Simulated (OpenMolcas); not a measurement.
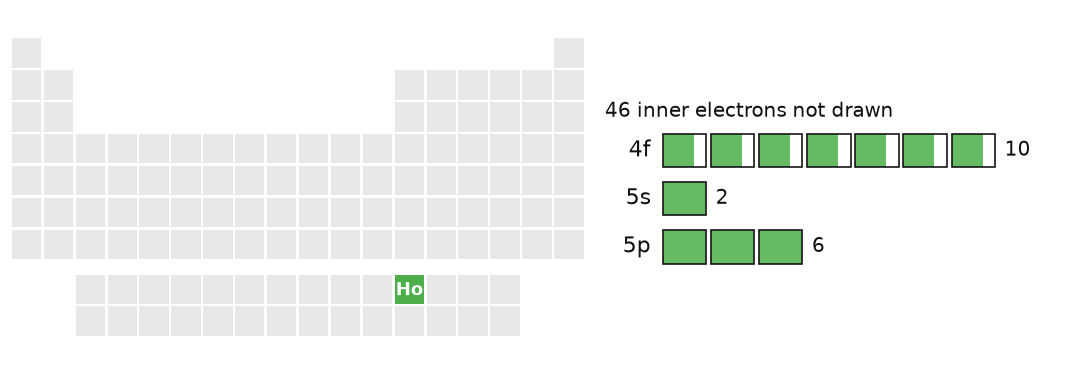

*Left, the place of holmium in the periodic table; right, the outer shells of the leading configuration of the lowest level: a box for each of the 2l + 1 orbitals, shaded by the share of the shell that is filled, with the electron count at the right.*

Multiconfigurational calculation: Ho³⁺ (part 1 of 2)

System: Ho³⁺, among 4 point charges of −2 e at 2.87 Å, tetrahedron (Td), whose field is part of the energies.
Method: state-averaged CASSCF, active space 10 electrons in the shell 4f, basis ANO-RCC-VDZP, DKH2 scalar Hamiltonian, spin-orbit coupling by RASSI with atomic mean-field integrals (OpenMolcas).

### Input
```
&GATEWAY
Coord
1

Ho 0.0 0.0 0.0
Basis=ANO-RCC-VDZP
Group=NoSym
NoMove
AngMom=0.0 0.0 0.0
AMFI
XField
4 Angstrom 0
1.656995 1.656995 1.656995 -2.000000
1.656995 -1.656995 -1.656995 -2.000000
-1.656995 1.656995 -1.656995 -2.000000
-1.656995 -1.656995 1.656995 -2.000000
&SEWARD
&RASSCF
FileOrb=start.orb
Symmetry=1
Spin=5
nActEl=10 0 0
Inactive=27
Ras2=7
CIRoot=35 35 1
SDav=35
CIMx=300
Iter=120 100
PrWF=0.3
OrbListing=Nothing
MaxOrb=0
>>> COPY $Project.JobIph JOB001
&RASSCF
FileOrb=start.orb
Symmetry=1
Spin=3
nActEl=10 0 0
Inactive=27
Ras2=7
CIRoot=162 162 1
SDav=210
CIMx=300
Iter=120 100
PrWF=0.3
OrbListing=Nothing
MaxOrb=0
CIOnly
>>> COPY $Project.JobIph JOB002
&RASSCF
FileOrb=start.orb
Symmetry=1
Spin=1
nActEl=10 0 0
Inactive=27
Ras2=7
CIRoot=162 162 1
SDav=196
CIMx=300
Iter=120 100
PrWF=0.3
OrbListing=Nothing
MaxOrb=0
CIOnly
>>> COPY $Project.JobIph JOB003
&RASSI
NrOfJobIphs=3 30 106 31
1 2 3 4 5 6 7 8 9 10 11 12 13 14 15 16 17 18 19 20 21 22 23 24 25 26 27
28 29 30
1 2 3 4 5 6 7 8 9 10 11 12 13 14 15 16 17 18 19 20 21 22 23 24 25 26 27
28 29 30 31 32 33 34 35 36 37 38 39 40 41 42 43 44 45 46 47 48 49 50 51
52 53 54 55 56 57 58 59 60 61 62 63 64 65 66 67 68 69 70 71 72 73 74 75
76 77 78 79 80 81 82 83 84 85 86 87 88 89 90 91 92 93 94 95 96 97 98 99
100 101 102 103 104 105 106
1 2 3 4 5 6 7 8 9 10 11 12 13 14 15 16 17 18 19 20 21 22 23 24 25 26 27
28 29 30 31
IphNames
JOB001
JOB002
JOB003
EJob
SpinOrbit
DIPRint=1.0
SOCoupling=1000.0
Subsets=2
Property=9
'ANGMOM' 1 'ANGMOM' 2 'ANGMOM' 3 'MLTPL  1' 1 'MLTPL  1' 2 'MLTPL  1' 3
'AMFI' 1 'AMFI' 2 'AMFI' 3
SOProperty=3
'ANGMOM' 1 'ANGMOM' 2 'ANGMOM' 3
```

The file start.orb holds starting orbitals from an earlier step. A driver script formed the levels outside the program, from RASSI's spin-orbit matrix and the active-space energies, averaged over the components of each term or state.

Hardware: 1 CPU thread, shared host.

### Log (extracts)
```
--- SEWARD ---
Basis set label: HO.ANO-RCC...7S6P4D2F1G.

      Electronic valence basis set:
      ------------------
      Associated Effective Charge  67.000000 au
      Associated Actual Charge     67.000000 au
      Nuclear Model: Point charge

      Shell  nPrim  nBasis  Cartesian Spherical Contaminant
         s      25       7        X
         p      22       6        X
         d      15       4                 X
         f      11       2                 X
         g       4       1                 X
                  Relativistic Douglas-Kroll-Hess integrals:
                    - DKH order of Hamiltonian: 2
                    - DKH order of Properties : 0
                  Atomic mean-field integrals
--- RASSCF ---
Wave function specifications:
      -----------------------------

      Number of closed shell electrons          54
      Number of electrons in active shells      10
      Max number of holes in RAS1 space          0
      Max nr of electrons in RAS3 space          0
      Number of inactive orbitals               27
      Number of active orbitals                  7
      Number of secondary orbitals              34
      Spin quantum number                      2.0
      State symmetry                             1
Orbital specifications:
      -----------------------

      Symmetry species                           1
                                                 a
      Frozen orbitals                            0
      Inactive orbitals                         27
      Active orbitals                            7
      RAS1 orbitals                              0
      RAS2 orbitals                              7
      RAS3 orbitals                              0
      Secondary orbitals                        34
      Deleted orbitals                           0
      Number of basis functions                 68
      Number of CSFs                            35
      Number of root(s) required                35
      Iter CI   SX   CI       RASSCF       Energy    max ROT     max BLB   max BLB  Level Ln srch  Step   QN
          iter iter root      energy       change     param      element    value   shift minimum  type update
 Nr of preliminary CI iterations:   1
      Total energies have been shifted. Add               -12000.00 au
        1   1    7    0  -607.76419355    0.00E+00  -6.72E-02   29  54 1  3.17E-01*  0.00   0.00    SX    NO
        2   1    8    0  -607.80727298   -4.31E-02*  7.01E-02   31  56 1 -3.02E-01*  0.09   0.00    SX    NO
        3   1    7    0  -607.80858892   -1.32E-03*  6.74E-02   33  58 1  3.09E-01*  0.00   0.00    SX    NO
        4   1    8    0  -607.81506021   -6.47E-03*  6.69E-02   31  56 1 -2.87E-01*  0.09   0.00    SX    NO
        5   1    7    0  -607.81366927    1.39E-03*  3.66E-02   33  58 1  3.03E-01*  0.00   0.50    SX   YES
        6   1    7    0  -607.90759395   -9.39E-02* -3.59E-03   31  56 1 -2.84E-02*  0.00   0.91    QN   YES
        7   1    6    0  -607.90853257   -9.39E-04* -5.04E-04   29  54 1  4.09E-03*  0.00   0.89    QN   YES
        8   1    5    0  -607.90854861   -1.60E-05*  2.69E-05   25  40 1  1.25E-04*  0.00   1.02    QN   YES
        9   1    4    0  -607.90854865   -4.32E-08*  7.01E-06   27  42 1  1.91E-05   0.00   1.13    QN   YES
       10   1    3    0  -607.90854865   -1.11E-09   2.24E-06   26  46 1  3.29E-06   0.00   1.05    QN   YES
      Convergence after 10 iterations
       11   1    3    0  -607.90854865   -4.91E-11   2.24E-06   26  41 1 -8.54E-07   0.00   1.05    QN   YES
      Natural orbitals and occupation numbers for root  1
      sym 1:   1.434386   1.206330   1.434386   1.496837   1.496837   1.434386   1.496837
      Natural orbitals and occupation numbers for root  2
      sym 1:   1.017546   1.215513   1.284588   1.778096   1.709001   1.426377   1.568879
      Natural orbitals and occupation numbers for root  3
      sym 1:   1.428799   1.059590   1.815905   1.179839   1.620782   1.369306   1.525779
::    RASSCF root number  1 Total energy: -12607.98965332
::    RASSCF root number  2 Total energy: -12607.98962060
::    RASSCF root number  3 Total energy: -12607.98962060
::    RASSCF root number  4 Total energy: -12607.98962060
::    RASSCF root number  5 Total energy: -12607.98958026
::    RASSCF root number  6 Total energy: -12607.98958026
::    RASSCF root number  7 Total energy: -12607.98958026
::    RASSCF root number  8 Total energy: -12607.98949072
::    RASSCF root number  9 Total energy: -12607.98940921
::    RASSCF root number 10 Total energy: -12607.98940921
::    RASSCF root number 11 Total energy: -12607.98940921
::    RASSCF root number 12 Total energy: -12607.98939170
::    RASSCF root number 13 Total energy: -12607.98939170
::    RASSCF root number 14 Total energy: -12607.90875585
::    RASSCF root number 15 Total energy: -12607.90857403
::    RASSCF root number 16 Total energy: -12607.90857403
::    RASSCF root number 17 Total energy: -12607.90857403
::    RASSCF root number 18 Total energy: -12607.90855041
::    RASSCF root number 19 Total energy: -12607.90845529
::    RASSCF root number 20 Total energy: -12607.90845529
::    RASSCF root number 21 Total energy: -12607.90845529
::    RASSCF root number 22 Total energy: -12607.86255040
::    RASSCF root number 23 Total energy: -12607.86242783
::    RASSCF root number 24 Total energy: -12607.86242783
::    RASSCF root number 25 Total energy: -12607.86242783
::    RASSCF root number 26 Total energy: -12607.86234002
::    RASSCF root number 27 Total energy: -12607.86234002
::    RASSCF root number 28 Total energy: -12607.86199826
::    RASSCF root number 29 Total energy: -12607.86199826
::    RASSCF root number 30 Total energy: -12607.86199826
--- RASSCF ---
Wave function specifications:
      -----------------------------

      Number of closed shell electrons          54
      Number of electrons in active shells      10
      Max number of holes in RAS1 space          0
      Max nr of electrons in RAS3 space          0
      Number of inactive orbitals               27
      Number of active orbitals                  7
      Number of secondary orbitals              34
      Spin quantum number                      1.0
      State symmetry                             1
Orbital specifications:
      -----------------------

      Symmetry species                           1
                                                 a
      Frozen orbitals                            0
      Inactive orbitals                         27
      Active orbitals                            7
      RAS1 orbitals                              0
      RAS2 orbitals                              7
      RAS3 orbitals                              0
      Secondary orbitals                        34
      Deleted orbitals                           0
      Number of basis functions                 68
      Number of CSFs                           210
      Number of root(s) required               162
      Iter CI   SX   CI       RASSCF       Energy    max ROT     max BLB   max BLB  Level Ln srch  Step   QN
          iter iter root      energy       change     param      element    value   shift minimum  type update
 Nr of preliminary CI iterations:   1
        1   1    0    0-12607.79852092    0.00E+00   0.00E+00   34  59 1 -1.00E-02*  0.00   0.00    SX    NO
      Natural orbitals and occupation numbers for root  1
      sym 1:   1.434871   1.427074   1.439729   1.405895   1.438512   1.417805   1.436112
      Natural orbitals and occupation numbers for root  2
      sym 1:   1.405185   1.426630   1.437934   1.438395   1.415291   1.435240   1.441325
      Natural orbitals and occupation numbers for root  3
      sym 1:   1.439011   1.441844   1.426565   1.404936   1.438042   1.436016   1.413586
::    RASSCF root number  1 Total energy: -12607.89308915
::    RASSCF root number  2 Total energy: -12607.89308915
::    RASSCF root number  3 Total energy: -12607.89308915
::    RASSCF root number  4 Total energy: -12607.89308449
::    RASSCF root number  5 Total energy: -12607.89308449
::    RASSCF root number  6 Total energy: -12607.89308157
::    RASSCF root number  7 Total energy: -12607.89308157
::    RASSCF root number  8 Total energy: -12607.89308157
::    RASSCF root number  9 Total energy: -12607.89307634
::    RASSCF root number 10 Total energy: -12607.89306130
::    RASSCF root number 11 Total energy: -12607.89306130
::    RASSCF root number 12 Total energy: -12607.89306130
::    RASSCF root number 13 Total energy: -12607.89305963
::    RASSCF root number 14 Total energy: -12607.89305963
::    RASSCF root number 15 Total energy: -12607.89305963
::    RASSCF root number 16 Total energy: -12607.86629242
::    RASSCF root number 17 Total energy: -12607.86629242
::    RASSCF root number 18 Total energy: -12607.86629242
::    RASSCF root number 19 Total energy: -12607.86626587
::    RASSCF root number 20 Total energy: -12607.86626587
::    RASSCF root number 21 Total energy: -12607.86612991
::    RASSCF root number 22 Total energy: -12607.86612991
::    RASSCF root number 23 Total energy: -12607.86612991
::    RASSCF root number 24 Total energy: -12607.86606260
::    RASSCF root number 25 Total energy: -12607.86606260
::    RASSCF root number 26 Total energy: -12607.86606260
::    RASSCF root number 27 Total energy: -12607.85600084
::    RASSCF root number 28 Total energy: -12607.85600084
::    RASSCF root number 29 Total energy: -12607.85600084
::    RASSCF root number 30 Total energy: -12607.85598810
--- RASSCF ---
Wave function specifications:
      -----------------------------

      Number of closed shell electrons          54
      Number of electrons in active shells      10
      Max number of holes in RAS1 space          0
      Max nr of electrons in RAS3 space          0
      Number of inactive orbitals               27
      Number of active orbitals                  7
      Number of secondary orbitals              34
      Spin quantum number                      0.0
      State symmetry                             1
Orbital specifications:
      -----------------------

      Symmetry species                           1
                                                 a
      Frozen orbitals                            0
      Inactive orbitals                         27
      Active orbitals                            7
      RAS1 orbitals                              0
      RAS2 orbitals                              7
      RAS3 orbitals                              0
      Secondary orbitals                        34
      Deleted orbitals                           0
      Number of basis functions                 68
      Number of CSFs                           196
      Number of root(s) required               162
      Iter CI   SX   CI       RASSCF       Energy    max ROT     max BLB   max BLB  Level Ln srch  Step   QN
          iter iter root      energy       change     param      element    value   shift minimum  type update
 Nr of preliminary CI iterations:   1
        1   1    0    0-12607.71691703    0.00E+00   0.00E+00   34  59 1 -1.71E-02*  0.00   0.00    SX    NO
      Natural orbitals and occupation numbers for root  1
      sym 1:   1.461332   1.356810   1.461332   1.419732   1.419732   1.461332   1.419732
      Natural orbitals and occupation numbers for root  2
      sym 1:   1.374553   1.372836   1.309910   1.207236   1.715923   1.412868   1.606673
      Natural orbitals and occupation numbers for root  3
      sym 1:   1.606999   1.372967   1.723553   1.214236   1.296726   1.372094   1.413426
::    RASSCF root number  1 Total energy: -12607.83413738
::    RASSCF root number  2 Total energy: -12607.83413187
::    RASSCF root number  3 Total energy: -12607.83413187
::    RASSCF root number  4 Total energy: -12607.83413187
::    RASSCF root number  5 Total energy: -12607.83412729
::    RASSCF root number  6 Total energy: -12607.83412729
::    RASSCF root number  7 Total energy: -12607.83412591
::    RASSCF root number  8 Total energy: -12607.83412591
::    RASSCF root number  9 Total energy: -12607.83412591
::    RASSCF root number 10 Total energy: -12607.83407333
::    RASSCF root number 11 Total energy: -12607.83407333
::    RASSCF root number 12 Total energy: -12607.83407333
::    RASSCF root number 13 Total energy: -12607.83407102
::    RASSCF root number 14 Total energy: -12607.83407102
::    RASSCF root number 15 Total energy: -12607.83407102
::    RASSCF root number 16 Total energy: -12607.83407098
::    RASSCF root number 17 Total energy: -12607.83407098
::    RASSCF root number 18 Total energy: -12607.81663982
::    RASSCF root number 19 Total energy: -12607.81663982
::    RASSCF root number 20 Total energy: -12607.81642328
::    RASSCF root number 21 Total energy: -12607.81642328
::    RASSCF root number 22 Total energy: -12607.81642328
::    RASSCF root number 23 Total energy: -12607.80322236
::    RASSCF root number 24 Total energy: -12607.80322236
::    RASSCF root number 25 Total energy: -12607.80322236
::    RASSCF root number 26 Total energy: -12607.80291981
::    RASSCF root number 27 Total energy: -12607.80291981
::    RASSCF root number 28 Total energy: -12607.80283353
::    RASSCF root number 29 Total energy: -12607.80283353
::    RASSCF root number 30 Total energy: -12607.80283353
```

(Continued in part 2.) Outcome of the run: converged.

Cost: the OpenMolcas run behind this needed 92 s of wall time on one thread (processor not recorded).
